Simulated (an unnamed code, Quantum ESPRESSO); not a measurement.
**SrC2 (I4/mmm): Raman and infrared activity**

Aim: Raman and infrared lines of SrC2 (I4/mmm).

Calculated with Quantum ESPRESSO 8.0 development, patched; DFT LDA, scalar-relativistic, plane waves, PseudoDojo norm-conserving pseudopotentials.

## 1. The starting structure

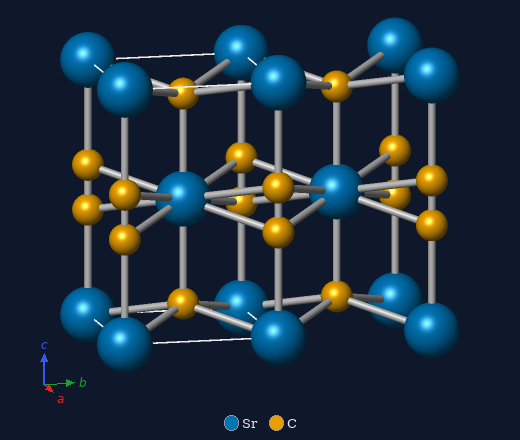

The starting structure, seen slightly off an axis (strontium blue, carbon orange). 1×2×1 cells are drawn. This picture shows the conventional cell, with its axes. Some periodic images of atoms are drawn too.

## 2. A first look

Before anything dear is run, a loose run with smearing shows whether this is a metal and how far the cell is from rest.

The input, probe.in:

```
&control
   calculation = 'scf'
   prefix = 'x'
   outdir = './tmp'
   pseudo_dir = './pseudo'
   tprnfor = .true.
   tstress = .true.
   verbosity = 'high'
/
&system
   ibrav = 0
   nat = 3
   ntyp = 2
   ecutwfc = 74.0
   occupations = 'smearing'
   smearing = 'gaussian'
   degauss = 0.01
/
&electrons
   conv_thr = 1.0d-07
   mixing_beta = 0.7
   electron_maxstep = 100
/
ATOMIC_SPECIES
 Sr     87.6200  Sr.upf
 C      12.0110  C.upf
CELL_PARAMETERS angstrom
    -2.057150000    2.057150000    3.383000000
     2.057150000   -2.057150000    3.383000000
     2.057150000    2.057150000   -3.383000000
ATOMIC_POSITIONS crystal
 Sr     0.000000000   0.000000000   0.000000000
 C      0.412000000   0.412000000   0.000000000
 C      0.588000000   0.588000000   0.000000000
K_POINTS automatic
 6 6 6 0 0 0
```

Command:

```
$ OMP_NUM_THREADS=1 mpirun -n 8 pw.x -nk 8 -in probe.in > probe.out
```

Log:

```text
[banners, grids, parts of the stress and lines that vanish by symmetry left out]
Program PWSCF v.8.0dev
     Message from routine setup:
     using ibrav=0 with symmetry is DISCOURAGED, use correct ibrav instead
[...]
kinetic-energy cutoff     =      74.0000  Ry
     charge density cutoff     =     296.0000  Ry
     scf convergence threshold =      1.0E-07
[...]
Exchange-correlation= SLA-PW-NOGX-NOGC
                           (   1   4   0   0   0   0   0)
[...]
16 Sym. Ops., with inversion, found
[...]
(     0          1          0      )
                  (     0          0          1      )
[...]
(  0.0000000  1.0000000  0.0000000 )
                  (  0.0000000  0.0000000  1.0000000 )
[...]
(     1          0          0      )
                  (    -1         -1         -1      )
[...]
(     0          1          0      )
[...]
( -1.0000000 -0.0000000 -0.0000000 )
                  ( -0.0000000  0.0000000 -1.0000000 )
[...]
number of k points=    30  Gaussian smearing, width (Ry)=  0.0100
[...]
c_bands:  1 eigenvalues not converged
[...]
End of self-consistent calculation
[...]
the Fermi energy is     5.1847 ev
!    total energy              =     -92.62537838 Ry
[...]
convergence has been achieved in   7 iterations
[...]
atom    1 type  1   force =     0.00000000    0.00000000    0.00000000
     atom    2 type  2   force =    -0.00000000   -0.00000000   -0.24248324
     atom    3 type  2   force =     0.00000000    0.00000000    0.24248324
[...]
Total force =     0.342923     Total SCF correction =     0.000128
[...]
total   stress  (Ry/bohr**3)                   (kbar)     P=       24.89
[...]
XML data file, charge density, pseudopotentials, collected wavefunctions

   JOB DONE.
```

Wall time 5.1 s (8 MPI ranks of Arm Neoverse V1, shared host); 40 s of CPU time.

Read from the output:

```
volume per atom   : 19.09 Å³
pressure          : 2.489 GPa
gap on the k-mesh : 1.785 eV
```

A gap of 1.8 eV opens on this mesh, so the crystal is taken as an insulator; the start stands at 2.5 GPa.

## 3. Relaxing the cell and atoms

The harmonic expansion starts where the forces on the atoms vanish, and stress shifts the frequencies, so cell and atoms are relaxed with tight thresholds.

The input, relax.in:

```
&control
   calculation = 'vc-relax'
   prefix = 'x'
   outdir = './tmp'
   pseudo_dir = './pseudo'
   tprnfor = .true.
   tstress = .true.
   forc_conv_thr = 2.0d-05
   etot_conv_thr = 1.0d-07
   nstep = 40
/
&system
   ibrav = 0
   nat = 3
   ntyp = 2
   ecutwfc = 74.0
   occupations = 'fixed'
   nbnd = 11
/
&electrons
   conv_thr = 1.0d-11
   mixing_beta = 0.7
   electron_maxstep = 100
/
&ions
/
&cell
   press_conv_thr = 0.2
/
ATOMIC_SPECIES
 Sr     87.6200  Sr.upf
 C      12.0110  C.upf
CELL_PARAMETERS angstrom
    -2.057150000    2.057150000    3.383000000
     2.057150000   -2.057150000    3.383000000
     2.057150000    2.057150000   -3.383000000
ATOMIC_POSITIONS crystal
 Sr     0.000000000   0.000000000   0.000000000
 C      0.412000000   0.412000000   0.000000000
 C      0.588000000   0.588000000   0.000000000
K_POINTS automatic
 8 8 8 0 0 0
```

Command:

```
$ OMP_NUM_THREADS=1 mpirun -n 8 pw.x -nk 8 -in relax.in > relax.out
```

Log:

```text
[banners, grids, parts of the stress and lines that vanish by symmetry left out]
[banner, memory and clock lines left out]
Program PWSCF v.8.0dev

[...]
kinetic-energy cutoff     =      74.0000  Ry
     charge density cutoff     =     296.0000  Ry
     scf convergence threshold =      1.0E-11
[...]
energy convergence thresh.=      1.0E-07
     force convergence thresh. =      2.0E-05
     press convergence thresh. =      2.0E-01
     Exchange-correlation= SLA-PW-NOGX-NOGC
                           (   1   4   0   0   0   0   0)
[...]
16 Sym. Ops., with inversion, found
[...]
number of k points=    59
[...]
c_bands: 4 eigenvalues not converged on the other pools
[...]
c_bands: 3 eigenvalues not converged on the other pools
[...]
End of self-consistent calculation
[...]
highest occupied, lowest unoccupied level (ev):     4.4214    6.1900
!    total energy              =     -92.62538020 Ry
[...]
convergence has been achieved in  12 iterations
[...]
atom    1 type  1   force =     0.00000000    0.00000000    0.00000000
     atom    2 type  2   force =    -0.00000000    0.00000000   -0.24232508
     atom    3 type  2   force =     0.00000000    0.00000000    0.24232508
     Total force =     0.342699     Total SCF correction =     0.000000
[...]
total   stress  (Ry/bohr**3)                   (kbar)     P=       24.92
[...]
number of bfgs steps    =   0
[...]
CELL_PARAMETERS (angstrom)
[...]
ATOMIC_POSITIONS (crystal)
Sr               0.0000000000        0.0000000000        0.0000000000
C                0.3930474563        0.3930474563        0.0000000000
C                0.6069525437        0.6069525437       -0.0000000000
[...]
New effective cutoffs (rho, wfc):  299.54   75.07
[...]
c_bands: 6 eigenvalues not converged on the other pools
[...]
End of self-consistent calculation
[...]
highest occupied, lowest unoccupied level (ev):     4.5990    5.2813
!    total energy              =     -92.54299170 Ry
[...]
convergence has been achieved in  13 iterations
[...]
atom    1 type  1   force =     0.00000000    0.00000000   -0.00000000
     atom    2 type  2   force =    -0.00000000   -0.00000000    0.34717707
     atom    3 type  2   force =     0.00000000    0.00000000   -0.34717707
     Total force =     0.490983     Total SCF correction =     0.000001
[...]
total   stress  (Ry/bohr**3)                   (kbar)     P=       -0.24
[...]
number of bfgs steps    =   8
[...]
highest occupied, lowest unoccupied level (ev):     5.2160    6.4636
!    total energy              =     -92.64330143 Ry
[...]
convergence has been achieved in   6 iterations
[...]
atom    2 type  2   force =     0.00000000    0.00000000    0.00008224
     atom    3 type  2   force =    -0.00000000   -0.00000000   -0.00008224
     Total force =     0.000116     Total SCF correction =     0.000000
[...]
total   stress  (Ry/bohr**3)                   (kbar)     P=       -0.04
[...]
number of bfgs steps    =   9
[...]
small trust_radius: resetting bfgs history
[...]
New effective cutoffs (rho, wfc):  314.07   78.69
[...]
End of self-consistent calculation
[...]
highest occupied, lowest unoccupied level (ev):     5.2160    6.4641
!    total energy              =     -92.64330141 Ry
[...]
convergence has been achieved in   6 iterations
[...]
atom    1 type  1   force =     0.00000000    0.00000000    0.00000000
     atom    2 type  2   force =    -0.00000000   -0.00000000   -0.00025683
     atom    3 type  2   force =     0.00000000    0.00000000    0.00025683
     Total force =     0.000363     Total SCF correction =     0.000000
[...]
total   stress  (Ry/bohr**3)                   (kbar)     P=        0.07
[...]
number of bfgs steps    =  10
[...]
resetting bfgs history
     Message from routine bfgs:
[...]
CELL_PARAMETERS (angstrom)
[...]
ATOMIC_POSITIONS (crystal)
[...]
New effective cutoffs (rho, wfc):  314.07   78.69
[...]
End of self-consistent calculation
[...]
highest occupied, lowest unoccupied level (ev):     5.2160    6.4641
!    total energy              =     -92.64330141 Ry
[...]
convergence has been achieved in   1 iterations
[...]
atom    1 type  1   force =     0.00000000    0.00000000    0.00000000
     atom    2 type  2   force =    -0.00000000   -0.00000000   -0.00025682
     atom    3 type  2   force =     0.00000000    0.00000000    0.00025682
     Total force =     0.000363     Total SCF correction =     0.000000
[...]
total   stress  (Ry/bohr**3)                   (kbar)     P=        0.07
[...]
Message from routine bfgs:
[...]
bfgs failed after  13 scf cycles and  10 bfgs steps, convergence not achieved
[...]
End of BFGS Geometry Optimization
     Final enthalpy           =     -92.6433014139 Ry
     File ./tmp/x.bfgs deleted, as requested
[...]
CELL_PARAMETERS (angstrom)
[...]
ATOMIC_POSITIONS (crystal)
[...]
C                0.4061550627        0.4061550627        0.0000000000
C                0.5938449373        0.5938449373       -0.0000000000
[...]
XML data file, charge density, pseudopotentials, collected wavefunctions
```

Run time: 98 s. Hardware: 8 MPI ranks.

The run stopped without converging: the BFGS search stopped short of its thresholds.

## 4. Relaxation

The search is taken up again from its last cell, with wider thresholds.

The input, relax.in:

```
&control
   calculation = 'vc-relax'
   prefix = 'x'
   outdir = './tmp'
   pseudo_dir = './pseudo'
   tprnfor = .true.
   tstress = .true.
   forc_conv_thr = 1.0d-04
   etot_conv_thr = 1.0d-06
   nstep = 40
/
&system
   ibrav = 0
   nat = 3
   ntyp = 2
   ecutwfc = 74.0
   occupations = 'fixed'
   nbnd = 11
/
&electrons
   conv_thr = 1.0d-11
   mixing_beta = 0.7
   electron_maxstep = 100
/
&ions
/
&cell
   press_conv_thr = 0.5
/
ATOMIC_SPECIES
 Sr     87.6200  Sr.upf
 C      12.0110  C.upf
CELL_PARAMETERS angstrom
    -1.994833059    1.994833059    3.339972672
     1.994833059   -1.994833059    3.339972672
     1.994833059    1.994833059   -3.339972672
ATOMIC_POSITIONS crystal
 Sr     0.000000000   0.000000000   0.000000000
 C      0.406155063   0.406155063   0.000000000
 C      0.593844937   0.593844937   0.000000000
K_POINTS automatic
 8 8 8 0 0 0
```

Log:

```text
[banners, grids, parts of the stress and lines that vanish by symmetry left out]
[banner, memory and clock lines left out]
Program PWSCF v.8.0dev

[...]
kinetic-energy cutoff     =      74.0000  Ry
     charge density cutoff     =     296.0000  Ry
     scf convergence threshold =      1.0E-11
[...]
energy convergence thresh.=      1.0E-06
     force convergence thresh. =      1.0E-04
     press convergence thresh. =      5.0E-01
     Exchange-correlation= SLA-PW-NOGX-NOGC
                           (   1   4   0   0   0   0   0)
[...]
16 Sym. Ops., with inversion, found
[...]
number of k points=    59
[...]
c_bands: 1 eigenvalues not converged on the other pools
[...]
End of self-consistent calculation
[...]
highest occupied, lowest unoccupied level (ev):     5.2161    6.4641
!    total energy              =     -92.64298641 Ry
[...]
convergence has been achieved in  13 iterations
[...]
atom    1 type  1   force =     0.00000000    0.00000000    0.00000000
     atom    2 type  2   force =     0.00000000    0.00000000   -0.00032269
     atom    3 type  2   force =    -0.00000000   -0.00000000    0.00032269
     Total force =     0.000456     Total SCF correction =     0.000000
[...]
total   stress  (Ry/bohr**3)                   (kbar)     P=       -1.01
[...]
number of bfgs steps    =   0
[...]
CELL_PARAMETERS (angstrom)
[...]
ATOMIC_POSITIONS (crystal)
Sr               0.0000000000        0.0000000000        0.0000000000
C                0.4061294996        0.4061294996        0.0000000000
C                0.5938705004        0.5938705004        0.0000000000
[...]
New effective cutoffs (rho, wfc):  295.92   74.03
[...]
End of self-consistent calculation
[...]
highest occupied, lowest unoccupied level (ev):     5.2215    6.4667
!    total energy              =     -92.64298762 Ry
[...]
convergence has been achieved in   5 iterations
[...]
atom    1 type  1   force =     0.00000000    0.00000000    0.00000000
     atom    2 type  2   force =     0.00000000    0.00000000    0.00032998
     atom    3 type  2   force =    -0.00000000   -0.00000000   -0.00032998
     Total force =     0.000467     Total SCF correction =     0.000002
[...]
total   stress  (Ry/bohr**3)                   (kbar)     P=       -0.89
[...]
number of bfgs steps    =   1
[...]
CELL_PARAMETERS (angstrom)
[...]
ATOMIC_POSITIONS (crystal)
Sr               0.0000000000        0.0000000000        0.0000000000
[...]
New effective cutoffs (rho, wfc):  296.09   74.07
[...]
End of self-consistent calculation
[...]
highest occupied, lowest unoccupied level (ev):     5.2296    6.4727
!    total energy              =     -92.64298871 Ry
[...]
convergence has been achieved in   8 iterations
[...]
atom    1 type  1   force =     0.00000000    0.00000000    0.00000000
     atom    2 type  2   force =    -0.00000000   -0.00000000   -0.00044764
     atom    3 type  2   force =    -0.00000000    0.00000000    0.00044764
     Total force =     0.000633     Total SCF correction =     0.000000
[...]
total   stress  (Ry/bohr**3)                   (kbar)     P=       -0.14
[...]
number of bfgs steps    =   2
[...]
CELL_PARAMETERS (angstrom)
[...]
ATOMIC_POSITIONS (crystal)
[...]
New effective cutoffs (rho, wfc):  296.22   74.10
[...]
End of self-consistent calculation
[...]
highest occupied, lowest unoccupied level (ev):     5.2354    6.4756
!    total energy              =     -92.64298899 Ry
[...]
convergence has been achieved in   8 iterations
[...]
atom    1 type  1   force =    -0.00000000   -0.00000000   -0.00000000
     atom    2 type  2   force =    -0.00000000   -0.00000000    0.00016678
     atom    3 type  2   force =     0.00000000    0.00000000   -0.00016678
     Total force =     0.000236     Total SCF correction =     0.000000
[...]
total   stress  (Ry/bohr**3)                   (kbar)     P=        0.00
[...]
number of bfgs steps    =   3
[...]
CELL_PARAMETERS (angstrom)
[...]
ATOMIC_POSITIONS (crystal)
[...]
New effective cutoffs (rho, wfc):  296.22   74.10
[...]
End of self-consistent calculation
[...]
highest occupied, lowest unoccupied level (ev):     5.2352    6.4756
!    total energy              =     -92.64298901 Ry
[...]
convergence has been achieved in   6 iterations
[...]
atom    1 type  1   force =     0.00000000    0.00000000    0.00000000
     atom    2 type  2   force =    -0.00000000   -0.00000000    0.00004310
     atom    3 type  2   force =    -0.00000000   -0.00000000   -0.00004310
     Total force =     0.000061     Total SCF correction =     0.000000
[...]
total   stress  (Ry/bohr**3)                   (kbar)     P=        0.01
[...]
bfgs converged in   5 scf cycles and   4 bfgs steps
[...]
End of BFGS Geometry Optimization
     Final enthalpy           =     -92.6429890086 Ry
     File ./tmp/x.bfgs deleted, as requested
[...]
CELL_PARAMETERS (angstrom)
[...]
ATOMIC_POSITIONS (crystal)
[...]
C                0.4061134606        0.4061134606        0.0000000000
C                0.5938865394        0.5938865394       -0.0000000000
[...]
Final scf calculation at the relaxed structure.
[...]
kinetic-energy cutoff     =      74.0000  Ry
     charge density cutoff     =     296.0000  Ry
     scf convergence threshold =      1.0E-13
[...]
press convergence thresh. =      5.0E-01
     Exchange-correlation= SLA-PW-NOGX-NOGC
                           (   1   4   0   0   0   0   0)
[...]
16 Sym. Ops., with inversion, found
[...]
number of k points=    59
[...]
c_bands: 1 eigenvalues not converged on the other pools
[...]
c_bands: 1 eigenvalues not converged on the other pools
[...]
End of self-consistent calculation
[...]
highest occupied, lowest unoccupied level (ev):     5.2353    6.4756
!    total energy              =     -92.64297820 Ry
[...]
convergence has been achieved in  14 iterations
[...]
atom    1 type  1   force =     0.00000000    0.00000000   -0.00000000
     atom    2 type  2   force =    -0.00000000    0.00000000    0.00004000
     atom    3 type  2   force =     0.00000000   -0.00000000   -0.00004000
     Total force =     0.000057     Total SCF correction =     0.000000
[...]
total   stress  (Ry/bohr**3)                   (kbar)     P=       -0.02
[...]
XML data file, charge density, pseudopotentials, collected wavefunctions
```

Elapsed: 45 s, on 8 MPI ranks; 6 min of CPU time.

Little changed from the start: no atom moved by 0.005 Å and no cell edge by 0.1 %.

The last row of the table of steps is pw.x's closing run on a basis chosen anew for the final cell, so its energy can jump.

This step gave:

```yaml
volume_per_atom: 17.69 Å³
pressure: -0.002333 GPa
gap_on_the_k_mesh: 1.240 eV
```

## 5. Ground state

The response is built on this ground state, so it is converged far tighter than an energy would need. With a gap, occupations are fixed, which also allows the response to an electric field.

The input, scf.in:

```
&control
   calculation = 'scf'
   prefix = 'x'
   outdir = './tmp'
   pseudo_dir = './pseudo'
   tprnfor = .true.
   tstress = .true.
/
&system
   ibrav = 0
   nat = 3
   ntyp = 2
   ecutwfc = 74.0
   occupations = 'fixed'
   nbnd = 11
/
&electrons
   conv_thr = 1.0d-12
   mixing_beta = 0.7
   electron_maxstep = 100
/
ATOMIC_SPECIES
 Sr     87.6200  Sr.upf
 C      12.0110  C.upf
CELL_PARAMETERS angstrom
    -1.993373972    1.993373972    3.338583555
     1.993373972   -1.993373972    3.338583555
     1.993373972    1.993373972   -3.338583555
ATOMIC_POSITIONS crystal
 Sr     0.000000000   0.000000000   0.000000000
 C      0.406113461   0.406113461   0.000000000
 C      0.593886539   0.593886539   0.000000000
K_POINTS automatic
 8 8 8 0 0 0
```

Command:

```
$ OMP_NUM_THREADS=1 mpirun -n 8 pw.x -nk 8 -in scf.in > scf.out
```

Log:

```text
[banners, grids, parts of the stress and lines that vanish by symmetry left out]
[banner, memory and clock lines left out]
Program PWSCF v.8.0dev

[...]
kinetic-energy cutoff     =      74.0000  Ry
     charge density cutoff     =     296.0000  Ry
     scf convergence threshold =      1.0E-12
[...]
Exchange-correlation= SLA-PW-NOGX-NOGC
                           (   1   4   0   0   0   0   0)
[...]
16 Sym. Ops., with inversion, found
[...]
number of k points=    59
[...]
End of self-consistent calculation
[...]
highest occupied, lowest unoccupied level (ev):     5.2353    6.4756
!    total energy              =     -92.64297820 Ry
[...]
convergence has been achieved in  14 iterations
[...]
atom    1 type  1   force =    -0.00000000   -0.00000000    0.00000000
     atom    2 type  2   force =    -0.00000000   -0.00000000    0.00003994
     atom    3 type  2   force =     0.00000000    0.00000000   -0.00003994
     Total force =     0.000056     Total SCF correction =     0.000000
[...]
total   stress  (Ry/bohr**3)                   (kbar)     P=       -0.02
[...]
XML data file, charge density, pseudopotentials, collected wavefunctions
```

Run time: 13 s. Hardware: 8 MPI ranks.

The cell stands at -0.0023 GPa, close enough for phonons.

(Part 1 of 3 ends here.)

[Host names and launcher messages were left out of these logs when they were recorded.]

[Logs are printed without paths, hosts, clocks, repeated set-up lines and the standing remarks that a program may print on its own settings, such as how far it seeks lower states.]

[Hosts, paths, dates, database ids (printed as entryN), source tags and the programs' standing remarks are cut or masked in the printed files.]
